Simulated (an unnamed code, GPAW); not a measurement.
**SnSeS (model structure): what the settings do to the optical spectrum**

Settings are changed, step by step, from a base run on SnSeS (model structure). The cell was made here by substitution or stacking, whether or not such a phase is known. The cell is first relaxed with the unnamed code.

Calculated with GPAW 26.7.0; DFT, RPBE, plane-wave PAW (GPAW data sets), scalar-relativistic, RPA, optical limit.

### 1. The structure

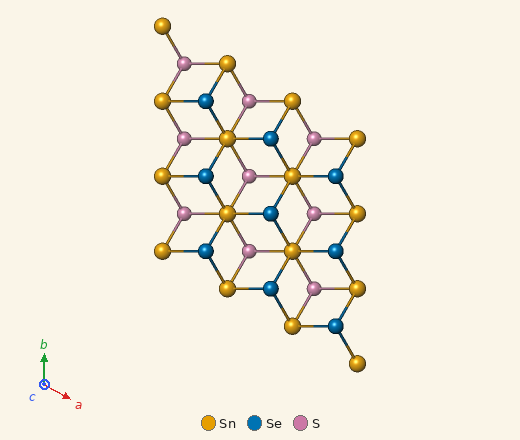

The cell as given, from above (tin orange, selenium blue, sulfur pink). 3×3×1 cells are drawn. Some periodic images of atoms are drawn too.

The cell holds 3 atoms: 1 Sn, 1 Se and 1 S. Cell: a = 3.317 Å, b = 3.317 Å, c = 29.354 Å, α = 90.0°, β = 90.0°, γ = 120.0°. All Ti replaced by Sn in a single layer of TiSeS. Vacuum lies along c. The height across the vacuum is the one that the program set for its solve, not the one typed.

### 2. Relaxation

Spectra hang on bond lengths, so the cell is first brought to its minimum.

This step: DFT, RPBE, plane-wave PAW, default files, scalar-relativistic, relaxation (unnamed code).

Contents of input.yaml:

```yaml
crystal:
  lattice:
    - [3.3170257316, 2.9e-09, 0.0]
    - [-1.6585128683, 2.8726285471, 0.0]
    - [0.0, 0.0, 18.92030911]
  atoms:
    - { symbol: Sn, position: [0.0, 0.0, 0.49346447] }
    - { symbol: Se, position: [0.6666666667, 0.3333333333, 0.57338539] }
    - { symbol: S, position: [0.3333333333, 0.6666666667, 0.42661461] }
  periodic: [true, true, false]
kpoints:
  mp_grid: { grid: [8, 8, 1] }
scf:
  occupations: { method: fermi_dirac, width: 0.05 }
hamiltonian:
  xc: rpbe
output:
  forces: true
  stress: true
relax:
  f_tol: 0.02
  max_steps: 50
  cell: {}
```

On the command line:

```
$ dft run input.yaml --threads 1 --pin off --max-ram 4096MiB --backend cpu --events-out ev --progress --plain --runs-dir out
```

Numbers of over 12 decimals in the logs are rounded to 6 here.

What it wrote:

```text
[...]
F+E_penalty+E_count = -12414.55306549 eV   max|allowed force component| = 1.336e-3 eV/Å   (the final SCF, on the basis selected at the relaxed cell)
  cell:  # Å, volume = 371.8353 Å³
    - [3.824522, 3.3360543930162142e-9, 0]
    - [-1.912261, 3.312133, 0]
    - [0, 0, 29.353897]
  atoms:
    - { symbol: Sn, position: [-1.9202399361160467e-19, 5.246193089846468e-19, 0.319082] }
    - { symbol: Se, position: [0.666667, 0.333333, 0.374199] }
    - { symbol: S, position: [0.333333, 0.666667, 0.269344] }
[key lines of the parts left out:]
SCF converged after 8 iterations
Free energy (F): -12414.553065 eV
Fermi energy:    -5.706834 eV
P = ½ c Tr σ = 0.0295 N/m
```

It took 52 s on 1 thread of Arm Neoverse V2, shared host; peak memory 0.49 GiB.

With the open boundary the program solves in a cell lengthened to 29.4 Å along the normal; volumes below are of that cell.

Step by step:

```tsv
step	energy less that of the first step (eV)	largest force component (eV/Å)	volume (Å³)
1	0.0000	6.6074	279.70
2	-1.9690	1.9993	290.95
3	-2.7992	0.8727	319.98
4	-3.1583	0.2371	349.78
5	-3.2130	0.0523	365.88
6	-3.2151	0.0332	370.15
7	-3.2152	0.0057	370.24
8*	-3.2296	0.0119	370.24
9	-3.2299	0.0014	371.84
10*	-3.2300	0.0013	371.84
```

Relaxation steps marked * repeat the geometry before them on a plane-wave basis chosen anew for their cell, so energy and pressure can jump there.

The run keeps the 6 symmetry operations that it works with, so distortions that break them were not tested.

```tsv
cell as run	before	after	change
a (Å)	3.317	3.825	+15.3 %
b (Å)	3.317	3.825	+15.3 %
```

The atoms that moved most (Å, along periodic axes as changes of fractional coordinates times the final cell, across vacuum about the mean position):

```tsv
atom	dx	dy	dz	length
S3	0.000	0.000	-0.165	0.165
Se2	0.000	0.000	0.136	0.136
Sn1	0.000	0.000	0.030	0.030
```

Final coordinates:

```cif
data_structure
_symmetry_space_group_name_H-M 'P 1'
_symmetry_Int_Tables_number 1
_cell_length_a 3.8245
_cell_length_b 3.8245
_cell_length_c 29.3539
_cell_angle_alpha 90.000
_cell_angle_beta 90.000
_cell_angle_gamma 120.000
_cell_volume 371.84
loop_
_atom_site_label
_atom_site_type_symbol
_atom_site_fract_x
_atom_site_fract_y
_atom_site_fract_z
_atom_site_occupancy
Sn1 Sn 0.00000 0.00000 0.31908 1
Se2 Se 0.66667 0.33333 0.37420 1
S3 S 0.33333 0.66667 0.26934 1
```

The relaxation ends with a largest force component of 0.0013 eV/Å.

### 3. Ground state

The self-consistent density comes first; it also tells whether there is a gap, which decides the occupations and the need for a Drude term.

This step: DFT, RPBE, plane-wave PAW (GPAW data sets), scalar-relativistic, ground state (GPAW 26.7.0).

The cell differs from the one that the last finished run ended in (c 29.354 → 18.920 Å).

Contents of gs.py:

```python
from ase import Atoms
from ase.dft.bandgap import bandgap
from gpaw import GPAW, PW, FermiDirac

atoms = Atoms(['Sn', 'Se', 'S'],
              cell=[[3.824521611697, 0.000000003295, 0.000000000000],
                    [-1.912260808703, 3.312132871405, 0.000000000000],
                    [0.000000000000, 0.000000000000, 18.920309110000]],
              scaled_positions=[[1.000000000000, 0.000000000000, 0.495827879800],
                                [0.666666666667, 0.333333333333, 0.581338697500],
                                [0.333333333333, 0.666666666667, 0.418661302500]],
              pbc=[True, True, False])
atoms.calc = GPAW(mode=PW(500), xc='RPBE', kpts={'size': (7, 7, 1), 'gamma': True},
                  occupations=FermiDirac(0.05), maxiter=150, txt='gs.txt')
print('energy (eV)', atoms.get_potential_energy())
print('Fermi level (eV)', atoms.calc.get_fermi_level())
print('valence electrons', atoms.calc.get_number_of_electrons())
print('gap (eV)', bandgap(atoms.calc, output=None)[0])
print('direct gap (eV)', bandgap(atoms.calc, direct=True, output=None)[0])
atoms.calc.write('gs.gpw')
```

On the command line:

```
$ OMP_NUM_THREADS=1 python gs.py
```

What it wrote:

```text
__  _  _
 | _ |_)|_||  |
 |__||  | ||/\| - 26.7.0

Versions:
  Python: 3.12.14
  ASE:    3.29.0
  Numpy:  2.5.5
  Scipy:  1.18.1
  Libxc:  7.0.0

Input parameters:
  mode=PW(ecut=500.0),
  kpts=MonkhorstPack(size=(7, 7, 1), gamma=True),
  maxiter=150,
  occupations=Occupations(name='fermi-dirac', width=0.05, fixmagmom=False),
  xc=XC(name='RPBE')

Diagonalizing LCAO Hamiltonian
Converting LCAO to pw mode

[...]
|         15 |         1.955 |     0.000 |
|         16 |         1.955 |     0.000 |

Gap: 1.142 eV
Transition (v -> c):
  (s=0, k=0, n=12, [0.00, 0.00, 0.00]) -> (s=0, k=5, n=13, [0.43, 0.00, 0.00])
Direct/indirect transitions are different
Direct gap: 1.480 eV
Transition at: (s=0, k=5, n=12, [0.43, 0.00, 0.00])
vacuum-level: 3.397  # V

--- standard output ---
energy (eV) -11.800927
Fermi level (eV) -2.279254
valence electrons 26.0
gap (eV) 1.141848
direct gap (eV) 1.480480
[key lines of the parts left out:]
Converged in 11 steps
Free energy:     -11.800929
dipole moment: (-5.854966, -11.269924, 0.033119)  # |e|*Ang
```

Numbers from this step:

- energy: -11.80 eV
- Fermi energy: -2.279 eV
- gap on the k-mesh: 1.142 eV
- direct gap on the mesh: 1.480 eV
- electrons: 26

There is a gap, 1.14 eV on this mesh (points off the mesh can give less), so no carriers' term is needed.

### 4. Bands for the response

The response needs many more empty bands than the density does.

This step: DFT, RPBE, plane-wave PAW (GPAW data sets), scalar-relativistic, bands at fixed density (GPAW 26.7.0).

Contents of nscf.py:

```python
from ase.dft.bandgap import bandgap
from gpaw import GPAW, FermiDirac

calc = GPAW('gs.gpw').fixed_density(kpts={'size': (24, 24, 1), 'gamma': True}, nbands=58, convergence={'bands': 52},
                                    occupations=FermiDirac(0.001), txt='nscf.txt')
print('gap (eV)', bandgap(calc, output=None)[0])
print('direct gap (eV)', bandgap(calc, direct=True, output=None)[0])
print('top band over the Fermi level (eV)', min(calc.get_eigenvalues(kpt=k)[51] for k in range(len(calc.get_ibz_k_points()))) - calc.get_fermi_level())
calc.write('full.gpw', mode='all')
```

On the command line:

```
$ OMP_NUM_THREADS=1 python nscf.py
```

What it wrote:

```text
Diagonalizing LCAO Hamiltonian
Converting LCAO to pw mode
convergence criteria:
- Maximum integral of absolute [eigenst]ate change: 4e-08 eV^2 / valence electron
maximum number of iterations: 150

SCF iterations
|iter     |      energy | eigst |  dens |
|iter:   1||             | +3.60 |       |
|iter:   2||             | +2.18 |       |
|iter:   3||             | +1.28 |       |
[...]
|iter:  14||             | -6.93 |       |
|iter:  15||             | -7.33 |       |
|iter:  16||             | -7.67c|       |
SCF steps: 16
  __  _  _
 | _ |_)|_||  |
 |__||  | ||/\| - 26.7.0

Versions:
  Python: 3.12.14
  ASE:    3.29.0
  Numpy:  2.5.5
  Scipy:  1.18.1
  Libxc:  7.0.0

Input parameters:
  mode=PW(ecut=500.0),
  convergence={'bands': 52},
  gpts=array([20, 20, 98]),
  kpts=MonkhorstPack(size=(24, 24, 1), gamma=True),
  maxiter=150,
  nbands=58,
  occupations=Occupations(name='fermi-dirac', width=0.001, fixmagmom=False),
  parallel={},
  xc=XC(name='RPBE')

--- standard output ---
gap (eV) 1.049004
direct gap (eV) 1.409530
top band over the Fermi level (eV) 18.185652
```

This step gave:

| Property | Result |
| --- | --- |
| gap on the k-mesh | 1.049 eV |
| direct gap on the mesh | 1.410 eV |

### 5. Dielectric function, RPA

Transitions between filled and empty bands, summed over the zone, give the optical response, so mesh, band count and broadening shape it.

The induced potential is part of this response.

This step: DFT, RPBE, plane-wave PAW (GPAW data sets), scalar-relativistic, RPA, optical limit (GPAW 26.7.0).

Contents of df.py:

```python
from gpaw.response.df import DielectricFunction

df = DielectricFunction('full.gpw', frequencies={'type': 'nonlinear', 'domega0': 0.03, 'omega2': 8},
                        ecut=80,
                        eta=0.05,
                        nbands=52,
                        truncation='2D',
                        txt='df.txt')
for direction in ['x', 'z']:
    df.get_polarizability(xc='RPA', direction=direction, filename=f'df_{direction}.csv')
```

On the command line:

```
$ OMP_NUM_THREADS=1 python df.py
```

What it wrote:

```text
Using integrator: PointIntegrator
NonLinearFrequencyDescriptor(from 0.000 to 41.402 eV, 440 points)
Nonperiodic BCs:  [False False  True]
Using integrator: PointIntegrator
NonLinearFrequencyDescriptor(from 0.000 to 41.402 eV, 440 points)
Nonperiodic BCs:  [False False  True]

Calculating chi0 body with:
    Ground state adapter containing:
    Number of spins: 1
    Number of kpoints: 576
    Number of irreducible kpoints: 61
    Number of completely occupied states: 13
    Number of partially occupied states: 13

    Linear response parametrization:
    q_c: [0.0, 0.0, 0.0]
[...]
Calculating chi0 optical extensions with:
    Ground state adapter containing:
    Number of spins: 1
    Number of kpoints: 576
    Number of irreducible kpoints: 61
    Number of completely occupied states: 13
    Number of partially occupied states: 13

    Linear response parametrization:
    Number of frequency points: 440
    Planewave cutoff: 80.0
    Number of bands: 52
    Number of planewaves: 381
    Broadening (eta): 0.05
Integrating chi0 head and wings.

Symmetries of q_c:
    Direct symmetries (Uq -> q): 6
    Indirect symmetries (TUq -> q): 6
In total 12 allowed symmetries.

61 groups of equivalent kpoints. 89.409722% reduction.

Integral kind: spectral function wings
```

This step gave:

* static polarisability along x: 3.717 Å

The absorbance of the free sheet, E ∥ x has structure finer than the step of the table below, so its rows give means over 1 eV, whole bins alone (the curve runs from 0 to 18.2 eV). Peaks (eV: height): 3.6: 15.1, 4.0: 13.2, 4.8: 20.7, 5.2: 15.2, 5.8: 12.9, 6.7: 19.9, 8.7: 9.97.

Sum at mesh points, not converged in k; values under the direct gap are tails of Lorentzian lines. The absorbance of the free sheet, E ∥ x by photon energy; means over each step:

```tsv
photon energy (eV)	absorbance of the free sheet, E ∥ x (%)
1	0.0831
2	1.67
3	4.85
4	11.8
5	14.3
6	12.0
7	11.7
8	4.78
9	8.46
10	5.83
11	4.44
12	4.24
13	3.49
14	3.51
15	3.34
16	2.66
17	1.93
```

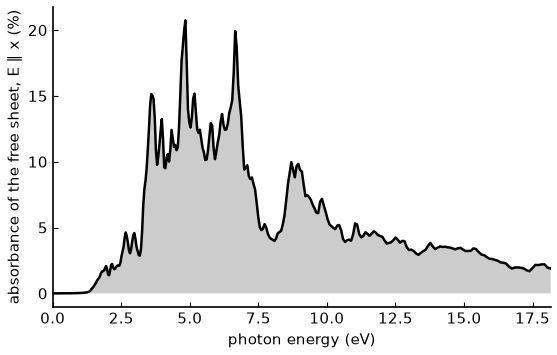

Absorbance of the free sheet, E ∥ x, plotted against photon energy.

### 6. Coarser mesh, 12×12×1

The spectrum is a sum over the zone, so the mesh is the first thing to converge.

This step: DFT, RPBE, plane-wave PAW (GPAW data sets), scalar-relativistic, bands at fixed density (GPAW 26.7.0).

nscf.py: that of step 4 with these lines changed.

```diff
@@ -3,3 +3,3 @@
 
-calc = GPAW('gs.gpw').fixed_density(kpts={'size': (24, 24, 1), 'gamma': True}, nbands=58, convergence={'bands': 52},
+calc = GPAW('gs.gpw').fixed_density(kpts={'size': (12, 12, 1), 'gamma': True}, nbands=58, convergence={'bands': 52},
                                     occupations=FermiDirac(0.001), txt='nscf.txt')
```

On the command line:

```
$ OMP_NUM_THREADS=1 python nscf.py
```

What it wrote:

```text
Diagonalizing LCAO Hamiltonian
Converting LCAO to pw mode
convergence criteria:
- Maximum integral of absolute [eigenst]ate change: 4e-08 eV^2 / valence electron
maximum number of iterations: 150

SCF iterations
|iter     |      energy | eigst |  dens |
|iter:   1||             | +3.60 |       |
|iter:   2||             | +2.18 |       |
|iter:   3||             | +1.28 |       |
[...]
|iter:  15||             | -6.97 |       |
|iter:  16||             | -7.32 |       |
|iter:  17||             | -7.65c|       |
SCF steps: 17
  __  _  _
 | _ |_)|_||  |
 |__||  | ||/\| - 26.7.0

Versions:
  Python: 3.12.14
  ASE:    3.29.0
  Numpy:  2.5.5
  Scipy:  1.18.1
  Libxc:  7.0.0

Input parameters:
  mode=PW(ecut=500.0),
  convergence={'bands': 52},
  gpts=array([20, 20, 98]),
  kpts=MonkhorstPack(size=(12, 12, 1), gamma=True),
  maxiter=150,
  nbands=58,
  occupations=Occupations(name='fermi-dirac', width=0.001, fixmagmom=False),
  parallel={},
  xc=XC(name='RPBE')

--- standard output ---
gap (eV) 1.049383
direct gap (eV) 1.409530
top band over the Fermi level (eV) 18.340499
```

### 7. Dielectric function on the coarser mesh, 12×12×1

A change of the response mesh tests the sum over the zone.

This step: DFT, RPBE, plane-wave PAW (GPAW data sets), scalar-relativistic, RPA, optical limit (GPAW 26.7.0).

df.py: that of step 5 with these lines changed.

```diff
@@ -8,3 +8,3 @@
                         txt='df.txt')
-for direction in ['x', 'z']:
+for direction in ['x']:
     df.get_polarizability(xc='RPA', direction=direction, filename=f'df_{direction}.csv')
```

On the command line:

```
$ OMP_NUM_THREADS=1 python df.py
```

What it wrote:

```text
Using integrator: PointIntegrator
NonLinearFrequencyDescriptor(from 0.000 to 41.402 eV, 440 points)
Nonperiodic BCs:  [False False  True]
Using integrator: PointIntegrator
NonLinearFrequencyDescriptor(from 0.000 to 41.402 eV, 440 points)
Nonperiodic BCs:  [False False  True]

Calculating chi0 body with:
    Ground state adapter containing:
    Number of spins: 1
    Number of kpoints: 144
    Number of irreducible kpoints: 19
    Number of completely occupied states: 13
    Number of partially occupied states: 13

    Linear response parametrization:
    q_c: [0.0, 0.0, 0.0]
[...]
Calculating chi0 optical extensions with:
    Ground state adapter containing:
    Number of spins: 1
    Number of kpoints: 144
    Number of irreducible kpoints: 19
    Number of completely occupied states: 13
    Number of partially occupied states: 13

    Linear response parametrization:
    Number of frequency points: 440
    Planewave cutoff: 80.0
    Number of bands: 52
    Number of planewaves: 381
    Broadening (eta): 0.05
Integrating chi0 head and wings.

Symmetries of q_c:
    Direct symmetries (Uq -> q): 6
    Indirect symmetries (TUq -> q): 6
In total 12 allowed symmetries.

19 groups of equivalent kpoints. 86.805556% reduction.

Integral kind: spectral function wings
```

This step gave:

- static polarisability along x: 3.736 Å

The sum runs over mesh points 0.16 Å⁻¹ apart with no interpolation, so peaks are partly noise of the mesh and static values carry its error.

The absorbance of the free sheet has structure finer than the step of the table below, so its rows give means over 1 eV, whole bins alone (the curve runs from 0 to 18.2 eV). Peaks (eV: height): base run 3.6: 15.1, 4.0: 13.2, 4.8: 20.7, 5.2: 15.2, 5.8: 12.9, 6.7: 19.9, 8.7: 9.97; dielectric function on the coarser mesh, 12×12×1 3.7: 15.1, 4.1: 14.4, 4.4: 13.2, 4.7: 21.3, 5.2: 17.1, 6.7: 23.2, 7.0: 12.4.

The runs together. Absorbance of the free sheet against photon energy; means over each step:

```tsv
photon energy (eV)	base run (%)	dielectric function on the coarser mesh, 12×12×1 (%)
1	0.0831	0.113
2	1.67	1.71
3	4.85	4.97
4	11.8	11.8
5	14.3	14.7
6	12.0	11.4
7	11.7	11.6
8	4.78	4.78
9	8.46	8.32
10	5.83	5.96
11	4.44	4.38
12	4.24	4.23
13	3.49	3.55
14	3.51	3.43
15	3.34	3.35
16	2.66	2.64
17	1.93	1.97
```

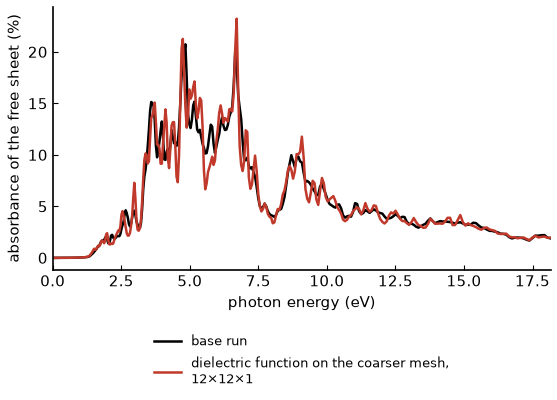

Absorbance of the free sheet, plotted against photon energy.

The static polarisability goes from 3.72 to 3.74 Å.

### 8. Results

```json
{"static polarisability along x": "3.72 Å"}
```

What this shows: The static polarisability changes by under 1 % in “dielectric function on the coarser mesh, 12×12×1”. On the mesh the gap is 1.05 eV and the least direct gap 1.41 eV, so on this mesh the band edges lie at different points. Excitons and phonon-assisted transitions are missing; RPBE gaps are as a rule too small, which pulls the onset down and the polarisability up. Spin-orbit coupling is left out although heavy atoms are present. The curves end at 18 eV, about where the summed bands run out. GPAW gives the polarisability directly, with the Coulomb interaction cut off across the sheet. In the base run the sum runs over mesh points 0.08 Å⁻¹ apart with no interpolation, so peaks are partly noise of the mesh and static values carry its error.

[Machine, clock and banner lines and Python warnings are left out of the logs.]

[Logs are printed without paths, hosts, clocks, repeated set-up lines and the standing remarks that a program may print on its own settings, such as how far it seeks lower states.]

[Hosts, paths, dates, database ids (printed as entryN), source tags and the programs' standing remarks are cut or masked in the printed files.]
